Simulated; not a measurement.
**C₃H₂ClN: a few dozen steps of dynamics**

What does C₃H₂ClN do in its first 10 fs with a Nosé-Hoover thermostat, with the temperature set to 1000 K?

The runs use an electronic-structure code, Gaussian basis; r2SCAN/def2-SVP with D3(BJ) dispersion.

## 1. Structure used throughout

An earlier PBE0-D4 in a triple-zeta def2 set relaxation fixed the geometry.

SMILES `C#CC(=N)Cl`, 7 atoms, charge 0, spin multiplicity 1.

Atoms are counted from 1 here; the program's logs count them from 0.

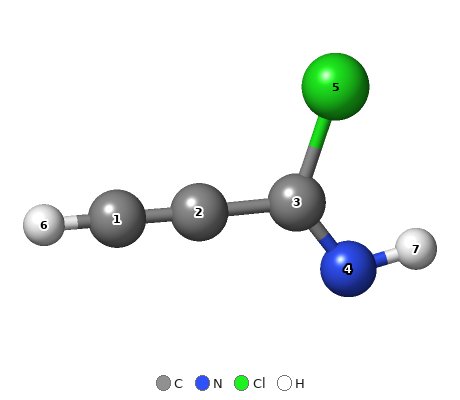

The structure; carbon grey, nitrogen blue, chlorine green, hydrogen white; atoms are numbered from 1 in the order of the file.

## 2. Dynamics

Contents of in.yaml:

```yaml
crystal:
  periodic: [false, false, false]
  atoms:
    - {symbol: C, position_ang: [-1.788587, -0.211836, 0.733917]}
    - {symbol: C, position_ang: [-0.688325, -0.087902, 0.272573]}
    - {symbol: C, position_ang: [0.604790, 0.058331, -0.303376]}
    - {symbol: N, position_ang: [1.654827, 0.154242, 0.372278]}
    - {symbol: Cl, position_ang: [0.556051, 0.088464, -2.064778]}
    - {symbol: H, position_ang: [-2.761294, -0.321520, 1.153482]}
    - {symbol: H, position_ang: [2.483739, 0.252222, -0.209696]}
basis:
  gaussian: {orbitals: def2-SVP}
hamiltonian: {xc: {name: r2SCAN}, dispersion: d3bj}
md: {timestep: 0.5 fs, n_steps: 20, ensemble: nvt_nose_hoover, temperature: 1000, initial_velocities: maxwell_boltzmann, seed: 788}
```

On the command line:

```
dft run in.yaml --threads 2 --pin off --events-out ev --progress --plain --max-ram 4352MiB
```

Output:

```text
Warning: the engine holds no damping parameters fitted to this dispersion correction and functional, so the run takes those fitted to r2scan beside the three-body term, which d3bj leaves out (hamiltonian.dispersion, under Limitations)
Functional definition: r2SCAN
  name "r2SCAN"
  cite "Furness, Kaplan, Ning, Perdew & Sun, J. Phys. Chem. Lett. 11, 8208 (2020) doi:10.1021/acs.jpclett.0c02405"
  cite "Furness, Kaplan, Ning, Perdew & Sun, J. Phys. Chem. Lett. 11, 9248 (2020) doi:10.1021/acs.jpclett.0c03077"
  parent r2scan
  parameter k0 = 0.174
  parameter k1 = 0.065
  parameter a1 = 4.9479
  exchange = r2scan_x(k0 = k0, k1 = k1, a1 = a1)
  correlation = r2scan_c
957 factors; their error is unknown
mean field evaluation 1: about -17133.8257 eV, gradient 6.0e1 eV
mean field evaluation 2: about -17098.0265 eV, gradient 1.3e2 eV
mean field evaluation 4: about -17142.1257 eV, gradient 1.4e1 eV
mean field evaluation 8: about -17142.6306 eV, gradient 2.3e-1 eV
mean field evaluation 16: about -17142.5896 eV, gradient 4.6e-4 eV
mean field -17142.58961719 eV, -629.9785487671 hartree, gradient 2.3e-5 eV, S^2 0.000000; 0 other end points of the search recorded, 0 dependent functions left out
the calculation of the forces begins
reference -17142.58962408 eV, -629.9785490203 hartree; 22, 22 occupied and 62, 62 virtual orbitals, 957 factors
md step     0: t =     0.00 fs  T =  1000.0 K  F+E_penalty+E_count = -17142.63285933 eV  E_kin = 0.646300 eV  conserved = -17141.98655934 eV  (29 SCF iters)
these checks for a lower state are left out or cut short: starts, cluster_reference, orbital_swaps, neighbouring_geometries, increment
957 factors; their error is unknown
mean field -17142.57522878 eV, -629.9780200027 hartree, gradient 1.6e-5 eV, S^2 0.000000; 0 other end points of the search recorded, 0 dependent functions left out
the calculation of the forces begins
reference -17142.57523567 eV, -629.9780202559 hartree; 22, 22 occupied and 62, 62 virtual orbitals, 957 factors
md step     1: t =     0.50 fs  T =   978.3 K  F+E_penalty+E_count = -17142.61846412 eV  E_kin = 0.632262 eV  conserved = -17141.98620199 eV  (33 SCF iters)
these checks for a lower state are left out or cut short: starts, cluster_reference, orbital_swaps, neighbouring_geometries, increment
957 factors; their error is unknown
mean field evaluation 32: about -17142.5141 eV, gradient 1.6e-5 eV
mean field -17142.51406330 eV, -629.9757722129 hartree, gradient 1.6e-5 eV, S^2 0.000000; 0 other end points of the search recorded, 0 dependent functions left out
the calculation of the forces begins
reference -17142.51407020 eV, -629.9757724664 hartree; 22, 22 occupied and 62, 62 virtual orbitals, 957 factors
md step     2: t =     1.00 fs  T =   886.6 K  F+E_penalty+E_count = -17142.55728624 eV  E_kin = 0.573017 eV  conserved = -17141.98427043 eV  (33 SCF iters)
these checks for a lower state are left out or cut short: starts, cluster_reference, orbital_swaps, neighbouring_geometries, increment
957 factors; their error is unknown
mean field -17142.43693787 eV, -629.9729379055 hartree, gradient 1.7e-5 eV, S^2 0.000000; 0 other end points of the search recorded, 0 dependent functions left out
the calculation of the forces begins
reference -17142.43694477 eV, -629.9729381593 hartree; 22, 22 occupied and 62, 62 virtual orbitals, 957 factors
md step     3: t =     1.50 fs  T =   771.2 K  F+E_penalty+E_count = -17142.48013929 eV  E_kin = 0.498436 eV  conserved = -17141.98170825 eV  (33 SCF iters)
these checks for a lower state are left out or cut short: starts, cluster_reference, orbital_swaps, neighbouring_geometries, increment
957 factors; their error is unknown
mean field -17142.38298204 eV, -629.9709550656 hartree, gradient 1.8e-5 eV, S^2 0.000000; 0 other end points of the search recorded, 0 dependent functions left out
the calculation of the forces begins
reference -17142.38298895 eV, -629.9709553195 hartree; 22, 22 occupied and 62, 62 virtual orbitals, 957 factors
md step     4: t =     2.00 fs  T =   689.9 K  F+E_penalty+E_count = -17142.42615040 eV  E_kin = 0.445879 eV  conserved = -17141.98028490 eV  (34 SCF iters)
these checks for a lower state are left out or cut short: starts, cluster_reference, orbital_swaps, neighbouring_geometries, increment
957 factors; their error is unknown
mean field -17142.37369786 eV, -629.9706138780 hartree, gradient 1.9e-5 eV, S^2 0.000000; 0 other end points of the search recorded, 0 dependent functions left out
the calculation of the forces begins
reference -17142.37370476 eV, -629.9706141315 hartree; 22, 22 occupied and 62, 62 virtual orbitals, 957 factors
md step     5: t =     2.50 fs  T =   674.4 K  F+E_penalty+E_count = -17142.41682119 eV  E_kin = 0.435857 eV  conserved = -17141.98099268 eV  (34 SCF iters)
these checks for a lower state are left out or cut short: starts, cluster_reference, orbital_swaps, neighbouring_geometries, increment
957 factors; their error is unknown
mean field -17142.39869800 eV, -629.9715326164 hartree, gradient 1.9e-5 eV, S^2 0.000000; 0 other end points of the search recorded, 0 dependent functions left out
the calculation of the forces begins
reference -17142.39870489 eV, -629.9715328695 hartree; 22, 22 occupied and 62, 62 virtual orbitals, 957 factors
md step     6: t =     3.00 fs  T =   709.9 K  F+E_penalty+E_count = -17142.44176634 eV  E_kin = 0.458822 eV  conserved = -17141.98299479 eV  (34 SCF iters)
these checks for a lower state are left out or cut short: starts, cluster_reference, orbital_swaps, neighbouring_geometries, increment
957 factors; their error is unknown
mean field evaluation 64: about -17142.4272 eV, gradient 2.0e-1 eV
mean field -17142.42731969 eV, -629.9725844441 hartree, gradient 2.0e-5 eV, S^2 0.000000; 0 other end points of the search recorded, 0 dependent functions left out
the calculation of the forces begins
reference -17142.42732657 eV, -629.9725846968 hartree; 22, 22 occupied and 62, 62 virtual orbitals, 957 factors
md step     7: t =     3.50 fs  T =   751.6 K  F+E_penalty+E_count = -17142.47032701 eV  E_kin = 0.485740 eV  conserved = -17141.98466820 eV  (34 SCF iters)
these checks for a lower state are left out or cut short: starts, cluster_reference, orbital_swaps, neighbouring_geometries, increment
957 factors; their error is unknown
mean field -17142.43224385 eV, -629.9727654036 hartree, gradient 2.0e-5 eV, S^2 0.000000; 0 other end points of the search recorded, 0 dependent functions left out
the calculation of the forces begins
reference -17142.43225072 eV, -629.9727656561 hartree; 22, 22 occupied and 62, 62 virtual orbitals, 957 factors
md step     8: t =     4.00 fs  T =   758.4 K  F+E_penalty+E_count = -17142.47518914 eV  E_kin = 0.490159 eV  conserved = -17141.98514873 eV  (35 SCF iters)
these checks for a lower state are left out or cut short: starts, cluster_reference, orbital_swaps, neighbouring_geometries, increment
957 factors; their error is unknown
mean field -17142.40333655 eV, -629.9717030798 hartree, gradient 2.0e-5 eV, S^2 0.000000; 0 other end points of the search recorded, 0 dependent functions left out
the calculation of the forces begins
reference -17142.40334342 eV, -629.9717033324 hartree; 22, 22 occupied and 62, 62 virtual orbitals, 957 factors
md step     9: t =     4.50 fs  T =   714.5 K  F+E_penalty+E_count = -17142.44622381 eV  E_kin = 0.461783 eV  conserved = -17141.98460218 eV  (33 SCF iters)
these checks for a lower state are left out or cut short: starts, cluster_reference, orbital_swaps, neighbouring_geometries, increment
957 factors; their error is unknown
mean field -17142.34657141 eV, -629.9696169994 hartree, gradient 2.0e-5 eV, S^2 0.000000; 0 other end points of the search recorded, 0 dependent functions left out
the calculation of the forces begins
reference -17142.34657829 eV, -629.9696172524 hartree; 22, 22 occupied and 62, 62 virtual orbitals, 957 factors
md step    10: t =     5.00 fs  T =   628.2 K  F+E_penalty+E_count = -17142.38940877 eV  E_kin = 0.406034 eV  conserved = -17141.98358114 eV  (35 SCF iters)
these checks for a lower state are left out or cut short: starts, cluster_reference, orbital_swaps, neighbouring_geometries, increment
957 factors; their error is unknown
mean field evaluation 96: about -17142.2763 eV, gradient 2.0e-5 eV
mean field -17142.27626889 eV, -629.9670334295 hartree, gradient 2.0e-5 eV, S^2 0.000000; 0 other end points of the search recorded, 0 dependent functions left out
the calculation of the forces begins
reference -17142.27627578 eV, -629.9670336828 hartree; 22, 22 occupied and 62, 62 virtual orbitals, 957 factors
md step    11: t =     5.50 fs  T =   521.1 K  F+E_penalty+E_count = -17142.31906696 eV  E_kin = 0.336787 eV  conserved = -17141.98253142 eV  (35 SCF iters)
these checks for a lower state are left out or cut short: starts, cluster_reference, orbital_swaps, neighbouring_geometries, increment
957 factors; their error is unknown
mean field -17142.20818581 eV, -629.9645314226 hartree, gradient 2.0e-5 eV, S^2 0.000000; 0 other end points of the search recorded, 0 dependent functions left out
the calculation of the forces begins
reference -17142.20819271 eV, -629.9645316762 hartree; 22, 22 occupied and 62, 62 virtual orbitals, 957 factors
md step    12: t =     6.00 fs  T =   417.1 K  F+E_penalty+E_count = -17142.25095557 eV  E_kin = 0.269578 eV  conserved = -17141.98167373 eV  (36 SCF iters)
these checks for a lower state are left out or cut short: starts, cluster_reference, orbital_swaps, neighbouring_geometries, increment
957 factors; their error is unknown
mean field -17142.15568132 eV, -629.9626019182 hartree, gradient 2.0e-5 eV, S^2 0.000000; 0 other end points of the search recorded, 0 dependent functions left out
the calculation of the forces begins
reference -17142.15568823 eV, -629.9626021720 hartree; 22, 22 occupied and 62, 62 virtual orbitals, 957 factors
md step    13: t =     6.50 fs  T =   336.8 K  F+E_penalty+E_count = -17142.19843219 eV  E_kin = 0.217683 eV  conserved = -17141.98108777 eV  (34 SCF iters)
these checks for a lower state are left out or cut short: starts, cluster_reference, orbital_swaps, neighbouring_geometries, increment
957 factors; their error is unknown
mean field -17142.12804884 eV, -629.9615864430 hartree, gradient 2.0e-5 eV, S^2 0.000000; 0 other end points of the search recorded, 0 dependent functions left out
the calculation of the forces begins
reference -17142.12805574 eV, -629.9615866968 hartree; 22, 22 occupied and 62, 62 virtual orbitals, 957 factors
md step    14: t =     7.00 fs  T =   294.5 K  F+E_penalty+E_count = -17142.17078791 eV  E_kin = 0.190353 eV  conserved = -17141.98081617 eV  (34 SCF iters)
these checks for a lower state are left out or cut short: starts, cluster_reference, orbital_swaps, neighbouring_geometries, increment
957 factors; their error is unknown
mean field -17142.12958408 eV, -629.9616428623 hartree, gradient 2.0e-5 eV, S^2 0.000000; 0 other end points of the search recorded, 0 dependent functions left out
the calculation of the forces begins
reference -17142.12959099 eV, -629.9616431160 hartree; 22, 22 occupied and 62, 62 virtual orbitals, 957 factors
md step    15: t =     7.50 fs  T =   296.8 K  F+E_penalty+E_count = -17142.17231707 eV  E_kin = 0.191833 eV  conserved = -17141.98091186 eV  (35 SCF iters)
these checks for a lower state are left out or cut short: starts, cluster_reference, orbital_swaps, neighbouring_geometries, increment
957 factors; their error is unknown
mean field evaluation 128: about -17142.1587 eV, gradient 5.4e-5 eV
mean field -17142.15867784 eV, -629.9627120383 hartree, gradient 2.0e-5 eV, S^2 0.000000; 0 other end points of the search recorded, 0 dependent functions left out
the calculation of the forces begins
reference -17142.15868474 eV, -629.9627122917 hartree; 22, 22 occupied and 62, 62 virtual orbitals, 957 factors
md step    16: t =     8.00 fs  T =   341.1 K  F+E_penalty+E_count = -17142.20141091 eV  E_kin = 0.220464 eV  conserved = -17141.98143206 eV  (35 SCF iters)
these checks for a lower state are left out or cut short: starts, cluster_reference, orbital_swaps, neighbouring_geometries, increment
957 factors; their error is unknown
mean field -17142.20702474 eV, -629.9644887539 hartree, gradient 2.0e-5 eV, S^2 0.000000; 0 other end points of the search recorded, 0 dependent functions left out
the calculation of the forces begins
reference -17142.20703163 eV, -629.9644890070 hartree; 22, 22 occupied and 62, 62 virtual orbitals, 957 factors
957 factors; their error is unknown
mean field -17142.20702474 eV, -629.9644887539 hartree, gradient 2.2e-5 eV, S^2 0.000000; 1 other end points of the search recorded, 0 dependent functions left out
the calculation of the forces begins
reference -17142.20703163 eV, -629.9644890070 hartree; 22, 22 occupied and 62, 62 virtual orbitals, 957 factors
md step    17: t =     8.50 fs  T =   414.6 K  F+E_penalty+E_count = -17142.24976562 eV  E_kin = 0.267932 eV  conserved = -17141.98239484 eV  (30 SCF iters)
these checks for a lower state are left out or cut short: starts, cluster_reference, orbital_swaps, neighbouring_geometries, increment
957 factors; their error is unknown
mean field evaluation 160: about -17142.2595 eV, gradient 2.0e-1 eV
mean field -17142.25961949 eV, -629.9664215754 hartree, gradient 2.1e-5 eV, S^2 0.000000; 0 other end points of the search recorded, 0 dependent functions left out
the calculation of the forces begins
reference -17142.25962637 eV, -629.9664218281 hartree; 22, 22 occupied and 62, 62 virtual orbitals, 957 factors
md step    18: t =     9.00 fs  T =   494.1 K  F+E_penalty+E_count = -17142.30237698 eV  E_kin = 0.319328 eV  conserved = -17141.98371058 eV  (33 SCF iters)
these checks for a lower state are left out or cut short: starts, cluster_reference, orbital_swaps, neighbouring_geometries, increment
957 factors; their error is unknown
mean field -17142.29659810 eV, -629.9677805142 hartree, gradient 2.1e-5 eV, S^2 0.000000; 0 other end points of the search recorded, 0 dependent functions left out
the calculation of the forces begins
reference -17142.29660497 eV, -629.9677807666 hartree; 22, 22 occupied and 62, 62 virtual orbitals, 957 factors
md step    19: t =     9.50 fs  T =   549.4 K  F+E_penalty+E_count = -17142.33938035 eV  E_kin = 0.355081 eV  conserved = -17141.98508446 eV  (34 SCF iters)
these checks for a lower state are left out or cut short: starts, cluster_reference, orbital_swaps, neighbouring_geometries, increment
957 factors; their error is unknown
mean field -17142.29830977 eV, -629.9678434169 hartree, gradient 2.1e-5 eV, S^2 0.000000; 0 other end points of the search recorded, 0 dependent functions left out
the calculation of the forces begins
reference -17142.29831663 eV, -629.9678436692 hartree; 22, 22 occupied and 62, 62 virtual orbitals, 957 factors
957 factors; their error is unknown
mean field evaluation 192: about -17142.2983 eV, gradient 9.9e-3 eV
mean field -17142.29830977 eV, -629.9678434169 hartree, gradient 2.3e-5 eV, S^2 0.000000; 1 other end points of the search recorded, 0 dependent functions left out
the calculation of the forces begins
reference -17142.29831663 eV, -629.9678436692 hartree; 22, 22 occupied and 62, 62 virtual orbitals, 957 factors
md step    20: t =    10.00 fs  T =   551.0 K  F+E_penalty+E_count = -17142.34112233 eV  E_kin = 0.356109 eV  conserved = -17141.98593719 eV  (31 SCF iters)
Total energy: -17142.34112920 eV, -629.9694170018 hartree
Atom 0 at    -1.830550    -0.215450     0.801061 Å, force     0.922136    -0.029640    -0.959369 eV/Å
Atom 1 at    -0.741831    -0.137897     0.244543 Å, force     1.657315     1.329026     0.057424 eV/Å
Atom 2 at     0.632912     0.162837    -0.304788 Å, force    -0.718838    -2.010025     1.621063 eV/Å
Atom 3 at     1.708694     0.138099     0.408737 Å, force    -1.827144     0.209591    -1.301045 eV/Å
Atom 4 at     0.558995     0.081197    -2.089923 Å, force     0.197231     0.303621     0.187684 eV/Å
Atom 5 at    -2.854722    -0.317534     1.082984 Å, force    -0.287702    -0.091908     0.322801 eV/Å
Atom 6 at     2.527586     0.121681    -0.210748 Å, force     0.057003     0.289334     0.071442 eV/Å
Dipole moment:    -0.137533    -0.014282    -0.093237 e Å
```

Run time: 43 s. Hardware: 2 threads of Arm Neoverse V2, shared host.

## 3. Frames and traces

Step by step, with energies from the first frame:

```
time (fs)  T (K)  potential (meV)  conserved (meV)  C1–H6 (Å)
      0.0   1000              0.0             0.00      1.065
      0.5    978             14.4             0.36      1.037
      1.0    887             75.6             2.29      1.013
      1.5    771            152.7             4.85      0.997
      2.0    690            206.7             6.27      0.991
      2.5    674            216.0             5.57      0.998
      3.0    710            191.1             3.56      1.015
      3.5    752            162.5             1.89      1.041
      4.0    758            157.7             1.41      1.071
      4.5    715            186.6             1.96      1.103
      5.0    628            243.5             2.98      1.133
      5.5    521            313.8             4.03      1.158
      6.0    417            381.9             4.89      1.178
      6.5    337            434.4             5.47      1.190
      7.0    295            462.1             5.74      1.194
      7.5    297            460.5             5.65      1.190
      8.0    341            431.4             5.13      1.178
      8.5    415            383.1             4.16      1.158
      9.0    494            330.5             2.85      1.131
      9.5    549            293.5             1.48      1.100
     10.0    551            291.7             0.62      1.067
```

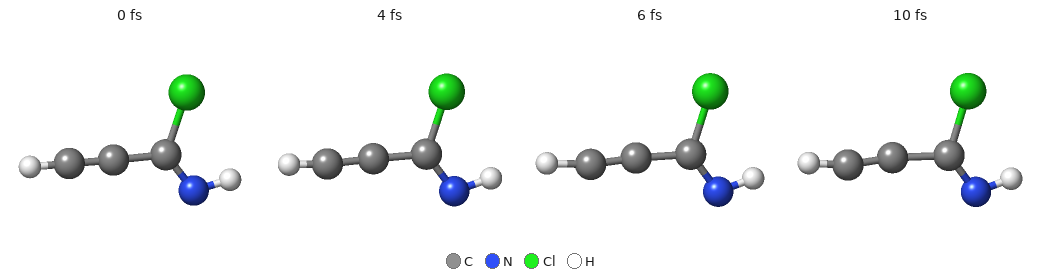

Four frames; sticks are those of the first frame.

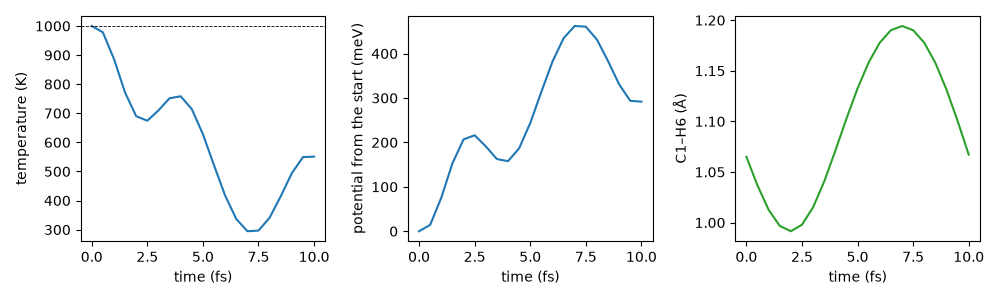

Temperature (the set value dashed), potential energy and the bond that swings most.

Positions (Å) and forces (eV/Å) at 10.0 fs:

```xyz
7

C    -1.831   -0.215    0.801    0.922   -0.030   -0.959
C    -0.742   -0.138    0.245    1.657    1.329    0.057
C     0.633    0.163   -0.305   -0.719   -2.010    1.621
N     1.709    0.138    0.409   -1.827    0.210   -1.301
Cl    0.559    0.081   -2.090    0.197    0.304    0.188
H    -2.855   -0.318    1.083   -0.288   -0.092    0.323
H     2.528    0.122   -0.211    0.057    0.289    0.071
```

## 4. What came out

| quantity | value |
| --- | --- |
| length | 20 steps of 0.5 fs |
| temperature, first and last frame | 1000, 551 K |
| temperature, second half | mean 440 K, from 295 to 628 K |
| swing of the potential | 462 meV |
| largest change of the conserved energy | 6.27 meV |
| range of C1–H6 | 0.991 to 1.194 Å |

**Reading.** From 1000 K at the start the temperature swings between 295 and 1000 K: with 7 atoms it has no steady value yet; starting near a minimum, about half of the kinetic energy flows into the potential. The conserved energy moves by 6.27 meV, 1.4 % of the potential's swing, so the step is short enough for this stretch. C1–H6 swings most, by 0.20 Å; no bond breaks. A run of 10 fs gives no averages.
